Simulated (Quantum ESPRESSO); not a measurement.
# Zone-centre vibrations of NaCl

NaCl, cubic, space group Pm3̄m (No. 221), a = 3.370 Å. The modes were computed with LDA in Quantum ESPRESSO (a plane-wave cutoff of 1197 eV and 8 × 8 × 8 k-points), at the computed lattice constants. Each line is drawn with a width of 4 cm⁻¹, chosen for the plot; the lines are those of transverse modes, and the longitudinal ones of polar modes lie higher.

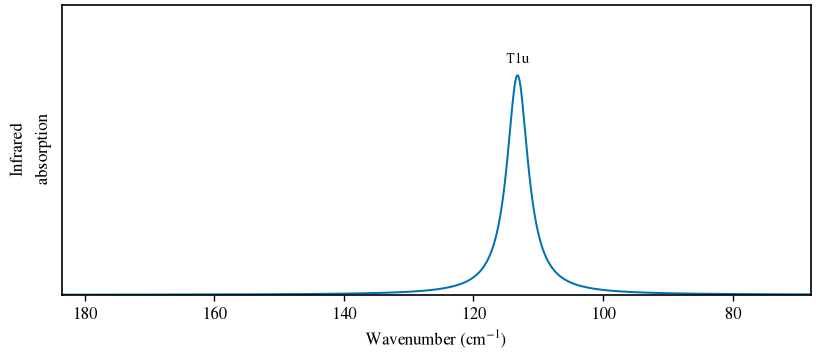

With two atoms in the primitive cell there are 3 optical modes. The two transverse ones lie at 113.2 cm⁻¹; the longitudinal one is lifted by its electric field.

NaCl normally takes another structure (Fm3̄m).

Measured cost of this study's runs, whether or not they are used above (LDA, NaCl, 2 atoms, k-mesh 8×8×8, cutoff 88 Ry), on shared hosts:

| program | run | hardware | wall time |
| --- | --- | --- | --- |
| Quantum ESPRESSO's pw.x | SCF | 2 MPI ranks of Intel Xeon Platinum 8375C at 2.90GHz (Ice Lake) | 7.7 s |
| Quantum ESPRESSO's ph.x | phonons by linear response | 2 MPI ranks of Intel Xeon Platinum 8375C at 2.90GHz (Ice Lake) | 7.6 min |
| Quantum ESPRESSO's dynmat.x | zone-centre modes, IR and Raman | 1 thread of Intel Xeon Platinum 8375C at 2.90GHz (Ice Lake) | 0.57 s |

Each time is that of one step. Some steps read the files of earlier runs, which need not all be listed here.

[This study's Quantum ESPRESSO runs used a patched development version (8.0dev).]
